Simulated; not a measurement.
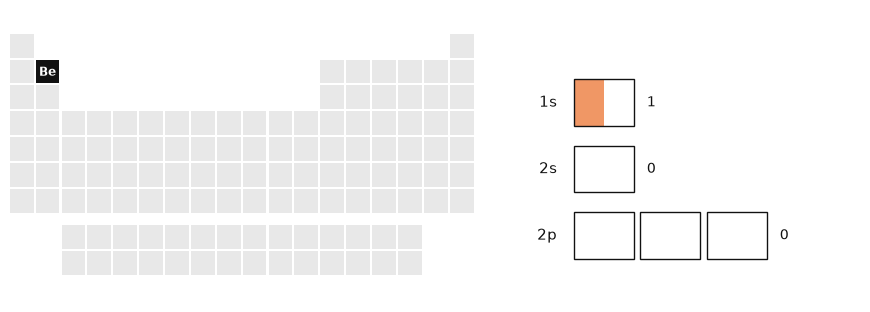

*Left, the place of beryllium in the periodic table; right, the outer shells as the input fills them: a box for each of the 2l + 1 orbitals, shaded by the share of the shell that is filled, with the electron count at the right.*

**Run report: Be³⁺, atomic calculation**

System: the Be³⁺ ion in the configuration 1s1 (high spin).
Method: scalar-relativistic Kohn-Sham, Wu-Cohen GGA, spin-polarised, spherical densities, finite nucleus (the in-house radial solver).

## The input
```
Z 4
configuration 1s1 2s0 2p0
relativity scalar-relativistic
functional wc,pbe
spin polarised
nucleus finite rms 2.519 fm
c 137.035999084
```

Energies in input and log are in hartree, lengths in bohr (the nuclear radius in fm).

Hardware: 1 thread of Intel Xeon @ 2.90GHz, 163 GiB of memory available, shared host.

The run was one of a batch that the task file lists, launched with:
```bash
python <driver script> task.json out
```

## Log
```
1s      1   1.0000          -7.05916598
2s      1   0.0000          -1.43605486
2p      1   0.0000          -1.36537642
Etot -7.958064561194569
Ekin 7.955233751167741
Encl -15.95627642810233
Eh 1.2426519193169887
Exc -1.1996738035769703
err 2.5709387608987666e-11
it 13
```

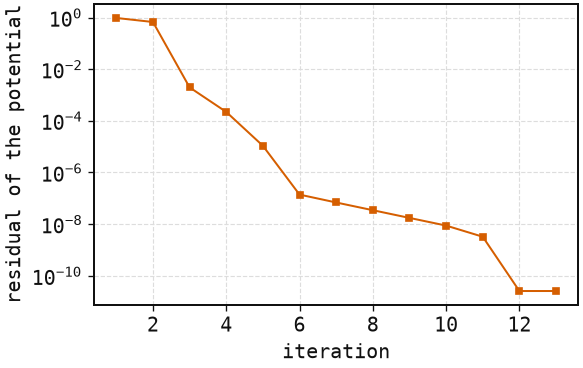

*Convergence: residual of the potential against the iteration.*

The residual falls almost steadily, with no more than small rises or pauses. It goes from 0.96 to 2.6×10⁻¹¹ in 13 steps.

## Orbitals

```
orbital  occupation  energy (eV)  ⟨r⟩ (bohr)  outer maximum (bohr)
  1s up           1     −192.090      0.3779                 0.249
```

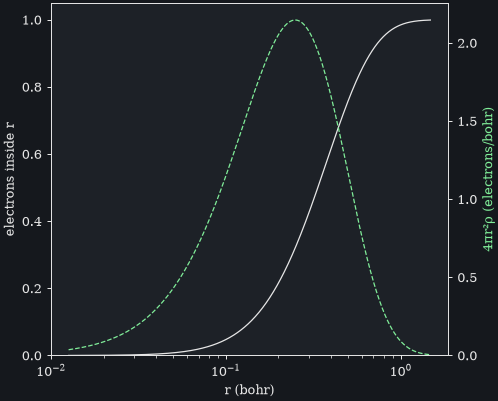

*The number of electrons inside radius r (solid) and the radial density 4πr²ρ (dashed).*

The count levels off at 1 electrons. Half of them lie within 0.336 bohr, 90 % within 0.673 bohr and 99 % within 1.07 bohr. The radial density has a single maximum, so no shell boundary shows.

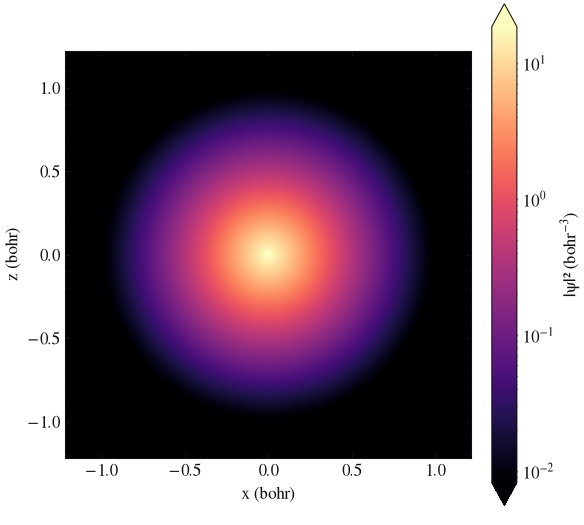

*The 1s orbital of up spin. In the xz plane through the nucleus, the colour gives |ψ|² on a logarithmic scale. The radial function comes from the spherical calculation and is multiplied by a real spherical harmonic; the overall sign is chosen so that the largest lobe of P(r) is positive; at the scalar-relativistic level it is the large component.*

It has no angular node and no radial node. The maximum of P² lies at 0.249 bohr, ⟨r⟩ = 0.378 bohr, 90 % of the charge lies within 0.672 bohr, and the eigenvalue is −192.1 eV, with 1 electron in the shell for this spin.

## Results in brief

- outcome: converged
- total energy: −7.958065 hartree
- kinetic energy: 7.955234 hartree
- electron–nucleus energy: −15.956276 hartree
- Hartree energy: 1.242652 hartree
- exchange–correlation energy: −1.199674 hartree
- radius at density 0.001 e/bohr³: 1.26 bohr
- SCF iterations: 13

Timing: the run behind this took 0.04 s of wall time on one thread of Intel Xeon Platinum 8375C. The machine was shared with other jobs, which can slow a run.
